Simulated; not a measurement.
**Run report: HfN, single-point calculation**

The run: single-point calculation of HfN (P6₃/mmc, 8 atoms in the cell). Method and program: DFT r2SCAN, scalar-relativistic, plane waves, PAW, no spin polarisation.

The structure derives from a Materials Project entry. It belongs to a series of runs on one base structure; here: the relaxed cell repeated 2 times.

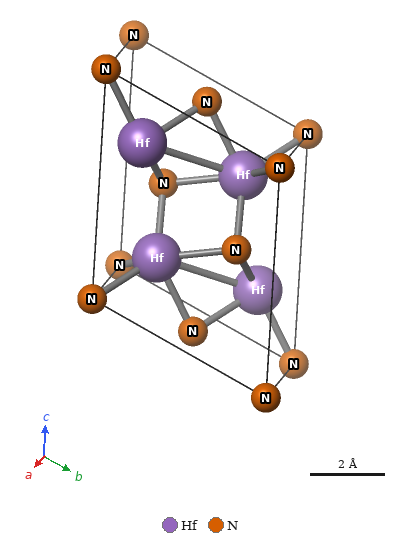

**Figure 1.** The structure (ball-and-stick view of the cell of the calculation, seen slightly off an axis). An atom can appear more than once, as a periodic image.

Summary:

| quantity | value |
| --- | --- |
| outcome | converged |
| space group (tolerance 0.01 Å) | P6₃/mmc (194) |
| electrons treated | 124 |
| free energy | −64486.4355 eV |
| Fermi energy | 23.279 eV |
| gap on the k-point mesh | none (metallic) |
| pressure | 0.00 GPa |
| largest force (length of the vector) | 0.001 eV/Å |
| hardware | 2 threads of Intel Xeon @ 2.90GHz (Ice Lake), 32 GiB of memory available, shared host |
| wall time | 99 s (CPU time 3.3 min) |
| peak memory | 1.9 GiB |

Remarks:

Spin–orbit coupling is left out, which matters for Hf.

Input:
```yaml
crystal:
  lattice:
    - [-3.144301083, 0.0, 0.0]
    - [-1.0e-10, 5.44608923, 0.0]
    - [1.5721505415, -2.723044615, -5.4252449671]
  atoms:
    - { symbol: Hf, position: [0.125, 0.7916666667, 0.25] }
    - { symbol: Hf, position: [0.625, 0.2916666667, 0.25] }
    - { symbol: Hf, position: [0.875, 0.2083333333, 0.75] }
    - { symbol: Hf, position: [0.375, 0.7083333333, 0.75] }
    - { symbol: "N", position: [1.0, 0.0, 0.0] }
    - { symbol: "N", position: [0.5, 0.5, 0.0] }
    - { symbol: "N", position: [0.75, 0.75, 0.5] }
    - { symbol: "N", position: [0.25, 0.25, 0.5] }
basis:
  ecutwfc: 500
kpoints:
  mp_grid: { grid: [12, 12, 12] }
hamiltonian:
  xc: r2scan
scf:
  occupations: { method: gaussian, width: 0.15 }
output:
  forces: true
  stress: true
  eigenvalues: true
  write_density: true
  write_potential: true
  elf: true
  volumetric_format: npy
```

Launched with:
```bash
dft run input.yaml --threads 2 --pin off --max-ram 5120MiB --backend cpu --events-out ev --progress --plain --runs-dir out
```

The program's output:
```
Engine: dft, x86_64-unknown-linux-gnu
Pseudopotentials: kind: paw
Pseudopotential: Hf, paw, valence charge 26, recommended cutoff 500 eV (meta_gga), Hf.paw
Pseudopotential: N, paw, valence charge 5, recommended cutoff 500 eV (meta_gga), N.paw
Functional definition: r2SCAN
  parameter k0 = 0.174
  parameter k1 = 0.065
  parameter a1 = 4.9479
  exchange = r2scan_x(k0 = k0, k1 = k1, a1 = a1)
  correlation = r2scan_c
Crystal: 8 atoms, lattice volume = 92.903 Å³
Basis set: ecut = 500 eV, 2343 PW (Γ), exchange–correlation on 96×160×192 points (64 copies of the dense FFT grid, shifted against one another)
Bands: 75, of which v1, the nominal top of the filled ones, is band 62 counted from 1 (61 counted from 0)
Symmetry: 16 space group operations
Space group: P63/mmc (ITA 194), of the structure as read, at distance tolerance 4.5e-5 Å
k-points: 280 of 1728
Non-local potential: Hf, projectors of the file, l = 0: 3, l = 1: 2, l = 2: 2, l = 3: 3
Non-local potential: N, projectors of the file, l = 0: 2, l = 1: 2, l = 2: 1
PAW form: soft (Blöchl's): semilocal exchange-correlation on the pseudo side does not see the compensation charge
PAW frozen core: Hf, regenerated for the run's functional (the file was generated under x = pbe(κ = 0.804, μ = 0.2195149727645171), c = pbe(β = 0.06672455060314922))
PAW frozen core: N, regenerated for the run's functional (the file was generated under x = pbe(κ = 0.804, μ = 0.2195149727645171), c = pbe(β = 0.06672455060314922))
PAW one-centre angular grid: Hf, 974 points (default); XC on 160 Gauss nodes
PAW one-centre angular grid: N, 302 points (default); XC on 160 Gauss nodes
Initial density: superposition of atomic densities (neutral atoms: chi_scale 0, normalization atom), corrected by the library's trained network
Initial wavefunctions: pseudopotential atomic-orbital guess
Functional: x = r2scan, c = r2scan; τ floored in thin density (d = 2e-4 eV/Å³)
SCF iter   1: F=—  HF=-64486.207103 eV  |F-HF|=—  |Δ(HF+E_count)|=         —  Δρ=1.37e-2  dr2=1.47e-1  dr2_τ=5.76e-1  ethr=1.77e-3  ⟨swp⟩=5.0  Hψ=64033  notcnv=0  defer=111
preconditioner: auto → Kerker (q_TF=auto, 2.863 Å⁻¹)  [metal: Δε(μ)=0.004 eV  Ē_g=19.141 eV  σ=0.150 eV  W_gap=0.01  n_scr=38 (ndim 8)  ℏωp=41.5 eV  f_vac=0.000  D(μ)=1.84/eV (n_scr^D=6)]
SCF iter   2: F=—  HF=-64486.444394 eV  |F-HF|=—  |Δ(HF+E_count)|=   2.37e-1  Δρ=8.24e-3  dr2=6.59e-2  dr2_τ=4.19e-3  ethr=1.18e-4  ⟨swp⟩=2.0  Hψ=43735  notcnv=0  defer=1621
SCF iter   3: F=—  HF=-64486.435909 eV  |F-HF|=—  |Δ(HF+E_count)|=   8.48e-3  Δρ=5.14e-3  dr2=1.84e-2  dr2_τ=1.69e-3  ethr=5.32e-5  ⟨swp⟩=2.0  Hψ=30497  notcnv=0  defer=1621
SCF iter   4: F=—  HF=-64486.435386 eV  |F-HF|=—  |Δ(HF+E_count)|=   5.24e-4  Δρ=1.68e-3  dr2=2.26e-3  dr2_τ=1.44e-4  ethr=1.48e-5  ⟨swp⟩=2.0  Hψ=22932  notcnv=0  defer=1621
SCF iter   5: F=—  HF=-64486.435469 eV  |F-HF|=—  |Δ(HF+E_count)|=   8.36e-5  Δρ=3.64e-4  dr2=1.62e-4  dr2_τ=4.36e-6  ethr=1.82e-6  ⟨swp⟩=2.0  Hψ=32177  notcnv=0  defer=1621
SCF iter   6: F=—  HF=-64486.435494 eV  |F-HF|=—  |Δ(HF+E_count)|=   2.50e-5  Δρ=1.12e-4  dr2=1.10e-5  dr2_τ=1.19e-6  ethr=1.30e-7  ⟨swp⟩=2.0  Hψ=36758  notcnv=0  defer=1621
SCF iter   7: F=—  HF=-64486.435496 eV  |F-HF|=—  |Δ(HF+E_count)|=   1.73e-6  Δρ=2.46e-5  dr2=4.63e-7  dr2_τ=4.76e-8  ethr=8.89e-9  ⟨swp⟩=2.0  Hψ=32482  notcnv=0  defer=1621
SCF iter   8: F=-64486.435496 eV  HF=-64486.435496 eV  |F-HF|=4.30e-8  |Δ(HF+E_count)|=   3.47e-8  Δρ=9.32e-6  dr2=9.73e-8  dr2_τ=5.47e-9  ethr=8.06e-11  ⟨swp⟩=12.9  Hψ=176868  notcnv=0
SCF 1 converged in 8 iterations: F = -64486.435496 eV  dr2 = 9.73e-8
  Residual-converged pass: ⟨swp⟩=1.0  Hψ=22124  notcnv=0  max |occ|·‖R‖ = 7.1e-9 eV (tolerance 1.0e-8 eV)  dr2=9.73e-8  dr2_τ=5.47e-9  dr2_onsite=6.90e-9  max |Δocc| = 8.8e-12
  greatest PAW one-centre occupation: 0.998 electrons in one spin orbital (limit 2), on the Hf atom at site 3 (counted from 0), in its partial waves of l = 3
```

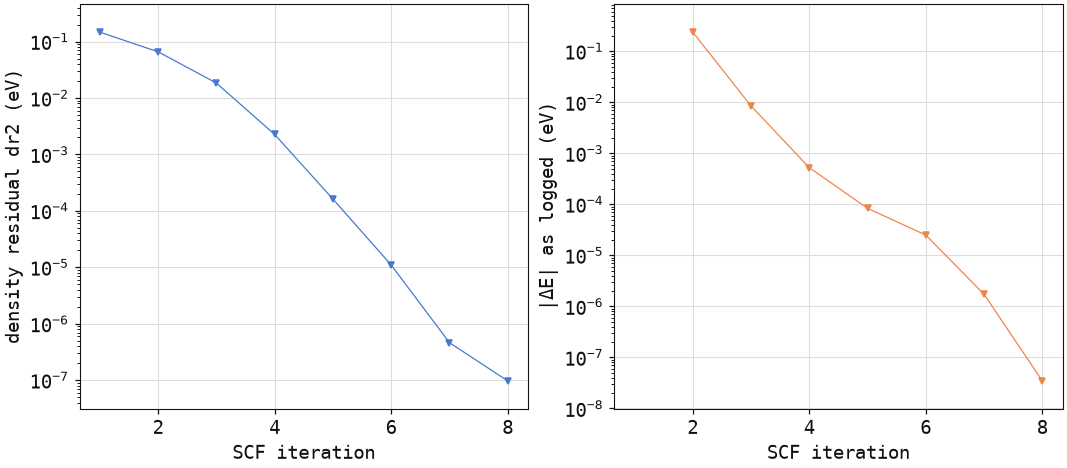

**Figure 2.** Convergence of the self-consistent field: density residual dr2 and size of the energy change against the SCF iteration. The residual falls at every step.

```
SCF converged after 8 iterations
Free energy (F): -64486.435496 eV
Harris-Foulkes:  -64486.435496 eV  (|F-HF|=4.30e-8)
Internal energy: -64486.414745 eV  (E = F + TS)
E sigma→0 (E₀):  -64486.425121 eV
Entropy (-TS):   -0.020751 eV (-2.594 meV/atom)
Fermi energy:    23.279368 eV
--- Per-component energies (eV) ---
  E_band       = 622.055837
  E_kinetic    = 2230.132943
  E_local      = -18983.929018  (includes V_loc(G=0)·N_el)
  E_nonlocal   = -4812.908837
  E_hartree    = 9011.585050
  E_xc         = -1378.805225
  E_vxc        = -1520.192811  (∫ρ·V_xc dr)
  E_paw        = -28323.334089  (= ΣΔE_a)
  E_vpaw       = 5608.998565  (= ΣTr[D̂ρ^β])
  E_aug_tail   = 0.000068  (compensation charges beyond the density's cutoff)
  E_vtau       = 76.806477  (kinetic-family band-sum trace: ∫τ·v_τ [+ j·A + Jᵃ·Aᵃ] dr)
  E_ewald      = -22230.323467
  E_core_change = 1.167829  (= ΣΔE_core)
  E_smearing   = -0.020751  (= −TS)
  E_closure    = -0.000000  (closes the sum)
  Σ components = -64486.435496   (vs F -64486.435496, Δ=0.00e0)
--- Forces (eV/Å), atoms counted from 1 ---
  atom   1  Hf    -0.00000000     0.00074147     0.00000000
  atom   2  Hf    -0.00000000     0.00074147     0.00000000
  atom   3  Hf     0.00000000    -0.00074147    -0.00000000
  atom   4  Hf     0.00000000    -0.00074147    -0.00000000
  atom   5  N      0.00000000    -0.00000000    -0.00000000
  atom   6  N      0.00000000     0.00000000    -0.00000000
  atom   7  N     -0.00000000     0.00000000     0.00000000
  atom   8  N      0.00000000    -0.00000000     0.00000000
  max |Σ_I F_I| component: 2.08e-17 eV/Å
--- Stress (GPa, compression-positive) ---
       -0.118731      -0.000000       0.000000
       -0.000000      -0.074935      -0.000000
        0.000000      -0.000000       0.203915
  P = ⅓ Tr σ = 0.0034 GPa (0.034 kbar)
--- Band table (eV; the first three rows and the last of 280) ---
  k-point 0: bands = ["-40.9965", "-40.9484", "-40.9212", "-40.9212", "-9.6793", "-9.5831", "-9.5831", "-8.9892", "-8.9892", "-8.8727", "-8.8727", "-8.8294", "-8.7258", "-8.7256", "-8.6701", "-8.6700", "5.0914", "6.9459", "6.9459", "7.8841", "10.5920", "10.6012", "10.6071", "10.6071", "10.6517", "10.6517", "10.6561", "10.6561", "10.6565", "10.6565", "10.6605", "10.6699", "10.6700", "10.6711", "10.6711", "10.6756", "10.6756", "10.6872", "10.6872", "10.6907", "10.6907", "10.6941", "10.6941", "10.7334", "10.7334", "10.7433", "10.7452", "10.7568", "14.3937", "16.4268", "16.4268", "17.5801", "17.5801", "18.2632", "18.2633", "18.5362", "18.5362", "19.4723", "19.4723", "21.3448", "22.8405", "22.9710", "22.9710", "24.1409", "24.1412", "24.4565", "25.3173", "25.3175", "25.3567", "28.1493", "28.1493", "28.2172", "28.2172", "29.1222", "29.1224"]
  k-point 1: bands = ["-40.9956", "-40.9492", "-40.9232", "-40.9192", "-9.6660", "-9.6049", "-9.5521", "-9.0258", "-8.9626", "-8.8948", "-8.8504", "-8.8452", "-8.7248", "-8.7246", "-8.6711", "-8.6709", "5.1308", "6.9409", "6.9570", "7.8198", "10.5929", "10.6029", "10.6072", "10.6072", "10.6505", "10.6511", "10.6544", "10.6562", "10.6566", "10.6583", "10.6606", "10.6663", "10.6664", "10.6704", "10.6713", "10.6714", "10.6808", "10.6866", "10.6907", "10.6908", "10.6944", "10.6954", "10.6955", "10.7332", "10.7348", "10.7433", "10.7452", "10.7504", "14.4906", "16.1012", "16.6480", "17.3312", "17.9889", "18.2579", "18.2715", "18.2716", "18.8268", "19.4301", "19.4301", "20.9822", "22.5310", "23.1303", "23.4314", "24.2299", "24.2303", "24.5403", "25.3682", "25.3803", "25.3805", "27.9226", "28.0807", "28.3654", "28.3925", "28.9824", "29.0359"]
  k-point 2: bands = ["-40.9933", "-40.9516", "-40.9251", "-40.9173", "-9.6268", "-9.6163", "-9.5142", "-9.0694", "-8.9476", "-8.9154", "-8.8914", "-8.8295", "-8.7220", "-8.7219", "-8.6739", "-8.6737", "5.2470", "6.9426", "6.9724", "7.6380", "10.5956", "10.6074", "10.6077", "10.6077", "10.6487", "10.6497", "10.6507", "10.6565", "10.6568", "10.6572", "10.6572", "10.6607", "10.6609", "10.6677", "10.6752", "10.6752", "10.6821", "10.6837", "10.6962", "10.6962", "10.6971", "10.6988", "10.6997", "10.7332", "10.7341", "10.7384", "10.7434", "10.7451", "14.7689", "15.7197", "16.7937", "17.2140", "18.0085", "18.2976", "18.2977", "18.5017", "19.1104", "19.3152", "19.3152", "20.2665", "22.1113", "23.6293", "23.9110", "24.4836", "24.4839", "24.7848", "25.3981", "25.5651", "25.5653", "27.6727", "27.9943", "28.5661", "28.5733", "28.5911", "28.7896"]
  k-point 279: bands = ["-40.9267", "-40.9267", "-40.9157", "-40.9157", "-9.6181", "-9.6181", "-9.4735", "-9.4735", "-9.1151", "-9.1151", "-8.9432", "-8.9432", "-8.9331", "-8.9331", "-8.8117", "-8.8117", "6.9496", "6.9496", "6.9889", "6.9889", "10.6459", "10.6459", "10.6471", "10.6471", "10.6482", "10.6482", "10.6567", "10.6567", "10.6571", "10.6571", "10.6629", "10.6629", "10.6672", "10.6672", "10.6808", "10.6808", "10.6818", "10.6818", "10.6985", "10.6985", "10.7024", "10.7024", "10.7052", "10.7052", "10.7332", "10.7332", "10.7450", "10.7450", "15.3592", "15.3592", "16.9025", "16.9025", "17.1681", "17.1681", "17.8011", "17.8011", "19.0473", "19.0473", "19.3652", "19.3652", "21.7102", "21.7102", "24.4066", "24.4066", "27.3650", "27.3650", "27.9639", "27.9639", "28.2380", "28.2380", "28.7377", "28.7377", "28.7924", "28.7924", "29.8911"]
```

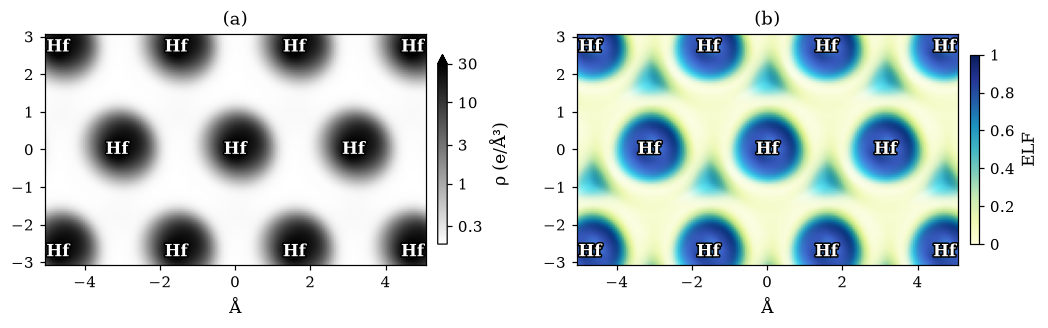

**Figure 3.** (a) valence charge density (pseudo); (b) ELF on the (001) plane of the calculation cell. The section cuts through Hf sites. Hf–Hf (3.14 Å): ρ at the midpoint is about 0.19 e/Å³; the ELF is about 0.15 at the midpoint; no localised pair between them. Away from the nuclei the density in this plane falls to 0.18 e/Å³ at its lowest. The ELF has a maximum of about 0.55 in the space between the atoms. The strong features right at Hf lie inside the PAW spheres (semicore, d or f shells) and say nothing about bonding. The fields are those of the smooth PAW valence density.

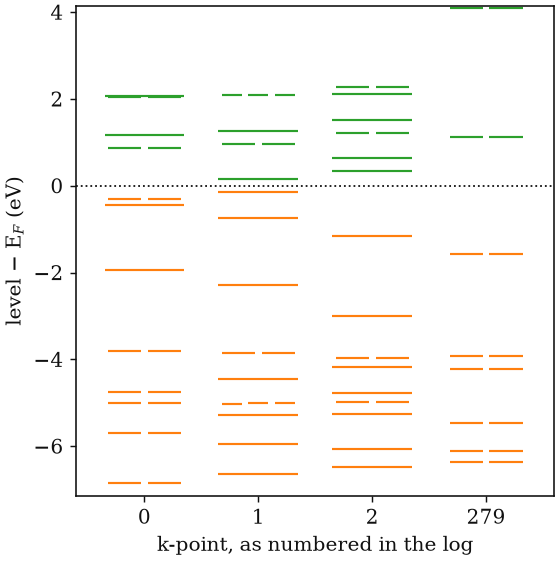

**Figure 4.** Kohn–Sham levels near the Fermi level (dotted) at the few k-points that the log prints; levels within 0.02 eV of each other stand side by side. The system is metallic on the full mesh.
